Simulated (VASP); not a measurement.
# CdS: electron bands, by element

Greenockite (CdS) (space group P6₃mc, No. 186); a = 4.145 Å and c = 6.759 Å. A TB-mBJ calculation by VASP (6 × 6 × 3 k-points). The size of the dots shows how much of each state lies on each element, as shares of the weight projected on atoms.

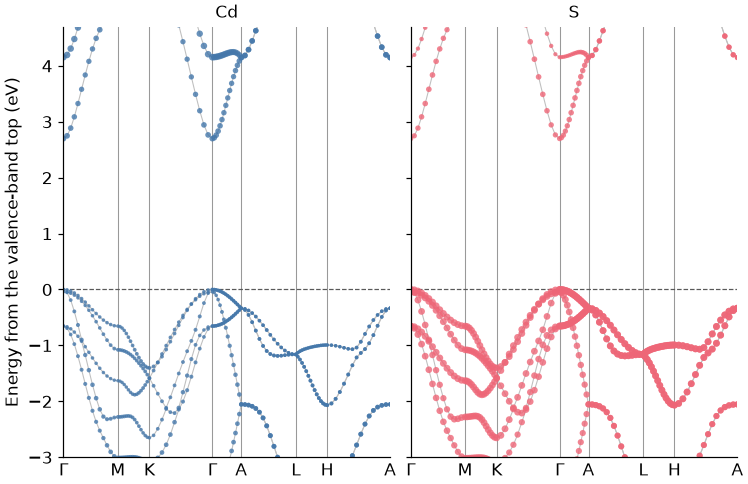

At the valence-band top, at Γ, 79 % of the weight lies on S and 21 % on Cd. At the conduction-band bottom, at Γ, 55 % of the weight lies on Cd and 45 % on S. Both band edges lie at Γ on this path. The smallest gap on the path, 2.70 eV, is a vertical one to within 0.01 eV. The run leaves out spin–orbit coupling, which splits some of these bands by up to a few tenths of an eV.

The run (VASP, SCF and bands, TB-mBJ, CdS, 4 atoms, k-mesh 6×6×3, cutoff 400 eV) took 94 s on 4 MPI ranks of Intel Xeon Platinum 8559C (Emerald Rapids), shared host.
